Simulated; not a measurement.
# Ti: a line through an energy map

How does the energy of Ti (P6/mmm, No. 191; 3 atoms in the cell) vary with lattice constant a (and b), at lattice constant c = 2.933 Å?

Computed with an electronic-structure code (DFT PBEsol, scalar-relativistic, plane waves, PAW, unless a step's input says otherwise).

73 further runs of the same task are left out: 73 set aside as unsound or not needed. Runs told in other sessions of the task aren't counted.

**1. The structure to begin with**

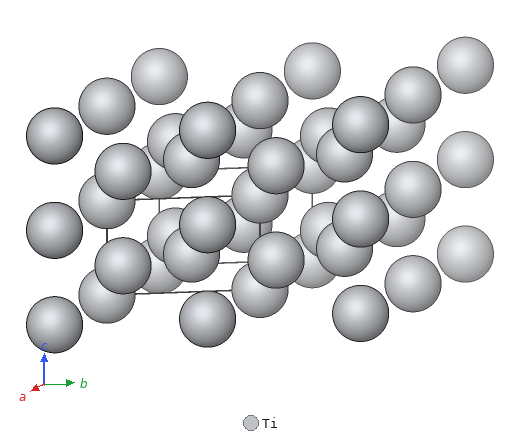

The starting structure, seen slightly off an axis (titanium light grey). 2×2×2 cells are drawn. Atoms on the faces are drawn again on the opposite ones.

As a file:

```
CELL_PARAMETERS angstrom
4.51492 0.00000 0.00000
-2.25746 3.91003 0.00000
0.00000 0.00000 2.79831
ATOMIC_POSITIONS crystal
Ti 0.00000 0.00000 0.00000
Ti 0.33333 0.66667 0.50000
Ti 0.66667 0.33333 0.50000
```

It goes back to an entry of the Materials Project, which need not be the stable form.

It is the result of an earlier relaxation at this level (volume 16.47 Å³/atom; gap on the mesh: none (metal)).

**2. What is varied**

The energy is mapped over the lattice constants a and c of the conventional cell.

First coordinate, lattice constant a (and b): 11 values from 4.380 to 4.650 Å. Second coordinate, lattice constant c: 11 values from 2.462 to 3.134 Å.

Nothing else is relaxed (symmetry fixes all fractional coordinates). Energies count from the relaxed crystal. Points are written as (first, second).

**3. The run at (4.380 Å, 2.933 Å)**

File input.yaml:

```yaml
crystal:
  lattice:
    - [4.3795, 0.0, 0.0]
    - [-2.18975, 3.7927582559, 0.0]
    - [0.0, 0.0, 2.9326]
  atoms:
    - { symbol: Ti, position: [0.0, 0.0, 0.0] }
    - { symbol: Ti, position: [0.3333333333, 0.6666666667, 0.5] }
    - { symbol: Ti, position: [0.6666666667, 0.3333333333, 0.5] }
basis:
  ecutwfc: 520.0
kpoints:
  mp_grid: { grid: [12, 12, 14] }
hamiltonian:
  xc: pbesol
  pseudopotentials: { kind: paw, paw: { folder: soft_1 } }
scf:
  occupations: { method: gaussian, width: 0.15 }
output:
  forces: true
  stress: true
  eigenvalues: true
```

Launch:

```sh
$ dft run input.yaml --threads 2 --pin off --max-ram 4096MiB --backend cpu --events-out ev --progress --plain --runs-dir out
```

What it wrote (excerpt; [...] marks lines left out):

```text
Warning: <dir> the record states the generating functional pbe (its physics header spells it `PBE`), which answers neither for hamiltonian.xc's functional nor for the pbesol family's — results may be inconsistent (PPs are generated against a specific XC)
Warning: RAYON_NUM_THREADS=2 ignored (pool sized by the plan → 2); use --threads N
[...]
Pseudopotentials: kind: paw
Pseudopotential: Ti, paw, valence charge 12, recommended cutoff 420 eV (normal), <dir>
Functional definition: PBEsol
[...]
Crystal: 3 atoms, lattice volume = 48.712 Å³
Basis set: ecut = 520 eV, 1325 PW (Γ), exchange–correlation on 72×72×48 points (8 copies of the dense FFT grid, shifted against one another)
Bands: 22, of which v1, the nominal top of the filled ones, is band 18 counted from 1 (17 counted from 0)
Symmetry: 24 space group operations
Space group: P6/mmm (ITA 191), of the structure as read, at distance tolerance 3.7e-5 Å
k-points: 152 of 2016
[...]
SCF iter   1: F=—  HF=-7422.418865 eV  |F-HF|=—  |Δ(HF+E_count)|=         —  Δρ=6.84e-2  dr2=2.71e0  ethr=3.10e-3  ⟨swp⟩=3.1  Hψ=11498  notcnv=0
[...]
SCF iter   8: F=-7421.647784 eV  HF=-7421.647784 eV  |F-HF|=3.36e-8  |Δ(HF+E_count)|=   9.18e-8  Δρ=6.40e-6  dr2=3.56e-8  ethr=2.78e-10  ⟨swp⟩=4.5  Hψ=11041  notcnv=0
the search or the solves at the SCF's close seem to have found levels that the self-consistency loop had missed (the run counts 9). By its estimate they hold under 1e-12 electrons; where the run keeps them, the occupations were computed again with them
[...]
SCF converged after 8 iterations
Free energy (F): -7421.647784 eV
[...]
E sigma→0 (E₀):  -7421.632432 eV
Entropy (-TS):   -0.030704 eV (-10.235 meV/atom)
Fermi energy:    14.171635 eV
[...]
--- Forces (eV/Å), atoms counted from 1 ---
  atom   1  Ti    -0.00000000    -0.00000000     0.00000000
  atom   2  Ti     0.00000000     0.00000000     0.00000000
  atom   3  Ti    -0.00000000    -0.00000000    -0.00000000
[...]
--- Stress (GPa, compression-positive) ---
        6.185630      -0.000000      -0.000000
        0.000000       6.185630      -0.000000
       -0.000000      -0.000000      -7.651428
  P = ⅓ Tr σ = 1.5733 GPa (15.733 kbar)
--- Band table (eV; the first three rows and the last of 152) ---
  k-point 0: bands = ["-42.4182", "-42.1131", "-41.8473", "-18.8734", "-18.8734", "-18.8227", "-18.8227", "-18.5402", "-18.2423", "-18.1123", "-17.9753", "-17.9753", "7.9506", "11.9232", "13.5351", "13.5351", "13.6418", "13.6418", "14.5753", "15.3032", "15.5767", "15.5767"]
[...]
```

It took 3.7 s on 2 threads of Intel Xeon 6975P-C (Granite Rapids), shared host; peak memory 0.53 GiB.

That is 38 meV/atom from the zero.

**4. Point (4.407 Å, 2.933 Å)**

Edit input.yaml of step 3 so:

```diff
@@ -2,4 +2,4 @@
   lattice:
-    - [4.3795, 0.0, 0.0]
-    - [-2.18975, 3.7927582559, 0.0]
+    - [4.4066, 0.0, 0.0]
+    - [-2.2033, 3.8162275443, 0.0]
     - [0.0, 0.0, 2.9326]
```

Launch:

```sh
$ dft run input.yaml --threads 2 --pin off --max-ram 4096MiB --backend cpu --events-out ev --progress --plain --runs-dir out
```

What it wrote (excerpt; [...] marks lines left out):

```text
[...]
SCF converged after 8 iterations
Free energy (F): -7421.667530 eV
[...]
E sigma→0 (E₀):  -7421.651855 eV
Entropy (-TS):   -0.031350 eV (-10.450 meV/atom)
Fermi energy:    13.966993 eV
[...]
--- Forces (eV/Å), atoms counted from 1 ---
  atom   1  Ti     0.00000000    -0.00000000     0.00000000
  atom   2  Ti     0.00000000     0.00000000     0.00000000
  atom   3  Ti     0.00000000    -0.00000000     0.00000000
[...]
--- Stress (GPa, compression-positive) ---
        4.292755       0.000000       0.000000
        0.000000       4.292755       0.000000
        0.000000       0.000000      -8.372959
  P = ⅓ Tr σ = 0.0709 GPa (0.709 kbar)
--- Band table (eV; the first three rows and the last of 152) ---
  k-point 0: bands = ["-42.6405", "-42.3381", "-42.0877", "-19.0909", "-19.0909", "-19.0270", "-19.0270", "-18.7583", "-18.4736", "-18.3500", "-18.2209", "-18.2209", "7.7693", "11.7710", "13.3233", "13.3233", "13.4304", "13.4304", "14.3312", "15.0533", "15.3512", "15.3512"]
[...]
```

Wall time 3.7 s (2 threads of Intel Xeon 6975P-C (Granite Rapids), shared host); peak memory 0.5 GiB.

On the map this point reads 32 meV/atom.

**5. Grid point (4.434 Å, 2.933 Å)**

Edit input.yaml of step 4 so:

```diff
@@ -2,4 +2,4 @@
   lattice:
-    - [4.4066, 0.0, 0.0]
-    - [-2.2033, 3.8162275443, 0.0]
+    - [4.4336, 0.0, 0.0]
+    - [-2.2168, 3.8396102302, 0.0]
     - [0.0, 0.0, 2.9326]
```

Launch:

```sh
$ dft run input.yaml --threads 2 --pin off --max-ram 4096MiB --backend cpu --events-out ev --progress --plain --runs-dir out
```

What it wrote (excerpt; [...] marks lines left out):

```text
Warning: <dir> the record states the generating functional pbe (its physics header spells it `PBE`), which answers neither for hamiltonian.xc's functional nor for the pbesol family's — results may be inconsistent (PPs are generated against a specific XC)
Warning: RAYON_NUM_THREADS=2 ignored (pool sized by the plan → 2); use --threads N
[...]
[... 3 set-up lines as earlier in the session ...]
[...]
Crystal: 3 atoms, lattice volume = 49.923 Å³
Basis set: ecut = 520 eV, 1361 PW (Γ), exchange–correlation on 72×72×48 points (8 copies of the dense FFT grid, shifted against one another)
Bands: 22, of which v1, the nominal top of the filled ones, is band 18 counted from 1 (17 counted from 0)
[... 2 set-up lines as earlier in the session ...]
k-points: 152 of 2016
[...]
SCF iter   1: F=—  HF=-7422.460964 eV  |F-HF|=—  |Δ(HF+E_count)|=         —  Δρ=6.78e-2  dr2=2.70e0  ethr=3.10e-3  ⟨swp⟩=3.1  Hψ=11445  notcnv=0
[...]
SCF iter   8: F=-7421.680321 eV  HF=-7421.680321 eV  |F-HF|=2.65e-8  |Δ(HF+E_count)|=   6.10e-8  Δρ=5.67e-6  dr2=2.81e-8  ethr=2.78e-10  ⟨swp⟩=4.3  Hψ=10688  notcnv=0
the search or the solves at the SCF's close seem to have found levels that the self-consistency loop had missed (the run counts 2). By its estimate they hold under 1e-12 electrons; where the run keeps them, the occupations were computed again with them
[...]
SCF converged after 8 iterations
Free energy (F): -7421.680321 eV
[...]
E sigma→0 (E₀):  -7421.664354 eV
Entropy (-TS):   -0.031935 eV (-10.645 meV/atom)
Fermi energy:    13.766023 eV
[...]
--- Forces (eV/Å), atoms counted from 1 ---
  atom   1  Ti     0.00000000     0.00000000     0.00000000
  atom   2  Ti     0.00000000     0.00000000     0.00000000
  atom   3  Ti     0.00000000    -0.00000000     0.00000000
[...]
--- Stress (GPa, compression-positive) ---
        2.484161       0.000000       0.000000
        0.000000       2.484161       0.000000
        0.000000       0.000000      -9.032717
  P = ⅓ Tr σ = -1.3548 GPa (-13.548 kbar)
--- Band table (eV; the first three rows and the last of 152) ---
[... band rows left out ...]
[...]
```

It took 3.8 s on 2 threads of Intel Xeon 6975P-C (Granite Rapids), shared host; peak memory 0.52 GiB.

Energy on the map's scale: 27 meV/atom.

**6. Point (4.461 Å, 2.933 Å)**

Edit input.yaml of step 5 so:

```diff
@@ -2,4 +2,4 @@
   lattice:
-    - [4.4336, 0.0, 0.0]
-    - [-2.2168, 3.8396102302, 0.0]
+    - [4.4607, 0.0, 0.0]
+    - [-2.23035, 3.8630795187, 0.0]
     - [0.0, 0.0, 2.9326]
```

Launch:

```sh
$ dft run input.yaml --threads 2 --pin off --max-ram 4096MiB --backend cpu --events-out ev --progress --plain --runs-dir out
```

What it wrote (excerpt; [...] marks lines left out):

```text
Warning: <dir> the record states the generating functional pbe (its physics header spells it `PBE`), which answers neither for hamiltonian.xc's functional nor for the pbesol family's — results may be inconsistent (PPs are generated against a specific XC)
Warning: RAYON_NUM_THREADS=2 ignored (pool sized by the plan → 2); use --threads N
[...]
[... 3 set-up lines as earlier in the session ...]
[...]
Crystal: 3 atoms, lattice volume = 50.535 Å³
Basis set: ecut = 520 eV, 1361 PW (Γ), exchange–correlation on 72×72×48 points (8 copies of the dense FFT grid, shifted against one another)
Bands: 22, of which v1, the nominal top of the filled ones, is band 18 counted from 1 (17 counted from 0)
[... 2 set-up lines as earlier in the session ...]
k-points: 152 of 2016
[...]
SCF iter   1: F=—  HF=-7422.471822 eV  |F-HF|=—  |Δ(HF+E_count)|=         —  Δρ=6.75e-2  dr2=2.70e0  ethr=3.10e-3  ⟨swp⟩=3.1  Hψ=11414  notcnv=0
[...]
SCF iter   8: F=-7421.686464 eV  HF=-7421.686464 eV  |F-HF|=3.02e-8  |Δ(HF+E_count)|=   6.68e-8  Δρ=6.03e-6  dr2=3.20e-8  ethr=2.78e-10  ⟨swp⟩=4.4  Hψ=10779  notcnv=0
[...]
SCF converged after 8 iterations
Free energy (F): -7421.686464 eV
[...]
E sigma→0 (E₀):  -7421.670237 eV
Entropy (-TS):   -0.032454 eV (-10.818 meV/atom)
Fermi energy:    13.567216 eV
[...]
--- Forces (eV/Å), atoms counted from 1 ---
  atom   1  Ti    -0.00000000    -0.00000000     0.00000000
  atom   2  Ti     0.00000000    -0.00000000     0.00000000
  atom   3  Ti     0.00000000     0.00000000    -0.00000000
[...]
--- Stress (GPa, compression-positive) ---
        0.744114       0.000000       0.000000
        0.000000       0.744114      -0.000000
        0.000000      -0.000000      -9.639978
  P = ⅓ Tr σ = -2.7173 GPa (-27.173 kbar)
--- Band table (eV; the first three rows and the last of 152) ---
  k-point 0: bands = ["-43.0753", "-42.7780", "-42.5561", "-19.5161", "-19.5161", "-19.4284", "-19.4284", "-19.1852", "-18.9251", "-18.8133", "-18.6990", "-18.6990", "7.4194", "11.4711", "12.9119", "12.9119", "13.0197", "13.0197", "13.8558", "14.5670", "14.9118", "14.9118"]
[...]
```

It took 3 s on 2 threads of Intel Xeon 6975P-C (Granite Rapids), shared host; peak memory 0.52 GiB.

On the map this point reads 25 meV/atom.

(Continued in part 2 of 2.)
